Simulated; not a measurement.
# Single-point calculation of CH5AlN

System: CH5AlN, multiplicity 2.
Method: UKS wB97M-V/def2-TZVPP.

The geometry comes from this level: PBE0-D4/def2-TZVP.

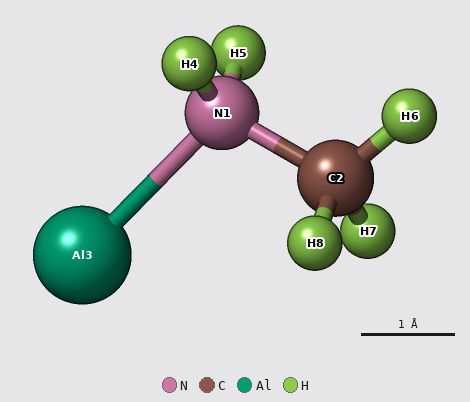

Figure 1. The structure (ball-and-stick view, seen at a tilt; atoms are numbered from 1 in the order of the input). Sticks mark near contacts. Bond lengths as drawn: Al–N 2.25 Å, C–H 1.09 Å, C–N 1.47 Å and H–N 1.01 Å.

Input
```yaml
crystal:
  periodic: [false, false, false]
  atoms:
    - {symbol: N, position_ang: [-0.526298, 0.212180, -0.009192]}
    - {symbol: C, position_ang: [0.799053, 0.784778, -0.259813]}
    - {symbol: Al, position_ang: [-0.246329, -1.639593, 1.232294]}
    - {symbol: H, position_ang: [-1.114176, 0.874618, 0.484534]}
    - {symbol: H, position_ang: [-0.985753, -0.020900, -0.882558]}
    - {symbol: H, position_ang: [0.763434, 1.698462, -0.857346]}
    - {symbol: H, position_ang: [1.410250, 0.043769, -0.778935]}
    - {symbol: H, position_ang: [1.274450, 1.004760, 0.698262]}
basis:
  gaussian: {orbitals: def2-TZVPP}
magnetization: {spin_polarized: true, initial_magnetization: 1}
hamiltonian: {xc: {name: wB97M-V}}
```

Run on 2 threads of Arm Neoverse V1, 23 GiB of memory available, shared host.

Command:
```bash
dft run in.yaml --threads 2 --pin off --events-out ev --progress --plain --max-ram 4352MiB
```

What the program printed
```
Functional definition: wB97M-V
  name "wB97M-V"
  cite "Mardirossian & Head-Gordon, J. Chem. Phys. 144, 214110 (2016) doi:10.1063/1.4952647"
  cite "Becke, J. Chem. Phys. 107, 8554 (1997) doi:10.1063/1.475007"
  cite "Vydrov & Van Voorhis, J. Chem. Phys. 133, 244103 (2010) doi:10.1063/1.3521275"
  # Of w^i u^j: cxij and so on, Table III.
  parameter omega = 0.3/bohr
  parameter cx = 0.15
  parameter cx01 = 1.007
  parameter cx10 = 0.259
  parameter css00 = 0.443
  parameter css04 = -1.437
  parameter css10 = -4.535
  parameter css20 = -3.390
  parameter css43 = 4.278
  parameter cos00 = 1.000
  parameter cos10 = 1.358
  parameter cos20 = 2.924
  parameter cos21 = -8.812
  parameter cos60 = -1.390
  parameter cos61 = 9.142
  parameter b = 6.0
  parameter c = 0.01
  gx(w, u) = 1 - cx + cx01*u + cx10*w
  gss(w, u) = css00 + css04*u^4 + css10*w + css20*w^2 + css43*w^4*u^3
  gos(w, u) = cos00 + cos10*w + (cos20 + cos21*u)*w^2 + (cos60 + cos61*u)*w^6
  exchange = spin_sum(e_x_unif_sr(omega)*gx(b97_w, b97_u_x)) + cx*exact_x_sr(omega) + exact_x_lr(omega)
  correlation = spin_sum(e_c_pw_mod_same_spin*gss(b97_w, b97_u_same))
      + integral(e_c_pw_mod_opposite_spin*gos(b97_w_opposite, b97_u_opposite)) + vv10(b, c)
902 factors; their error is unknown
237 factors; integrals over basis functions are off by at most 2.6e-5 eV
mean field evaluation 1: about -9195.2483 eV, gradient 3.7e1 eV
mean field evaluation 2: about -9194.9913 eV, gradient 4.0e1 eV
mean field evaluation 4: about -9202.2971 eV, gradient 2.6e0 eV
mean field evaluation 8: about -9203.0841 eV, gradient 4.9e-1 eV
mean field evaluation 16: about -9203.1204 eV, gradient 7.1e-3 eV
mean field evaluation 32: about -9203.1644 eV, gradient 1.2e-1 eV
mean field -9203.16431702 eV, -338.2100505216 hartree, gradient 5.2e-6 eV, S^2 0.751136; 4 other end points of the search recorded, 0 dependent functions left out
reference -9203.16435937 eV, -338.2100520779 hartree; 16, 15 occupied and 158, 159 virtual orbitals, 902 factors
Total energy: -9203.16435937 eV, -338.2100520779 hartree
```

Key numbers

```json
{"quantity": "outcome", "value": "converged"}
{"quantity": "total energy", "value": "−9203.1644 eV"}
{"quantity": "⟨S²⟩", "value": "0.751"}
{"quantity": "SCF solution under orbital rotations", "value": "stable"}
{"quantity": "wall time", "value": "52 s (CPU time 1.7 min)"}
{"quantity": "peak memory", "value": "0.71 GiB"}
```
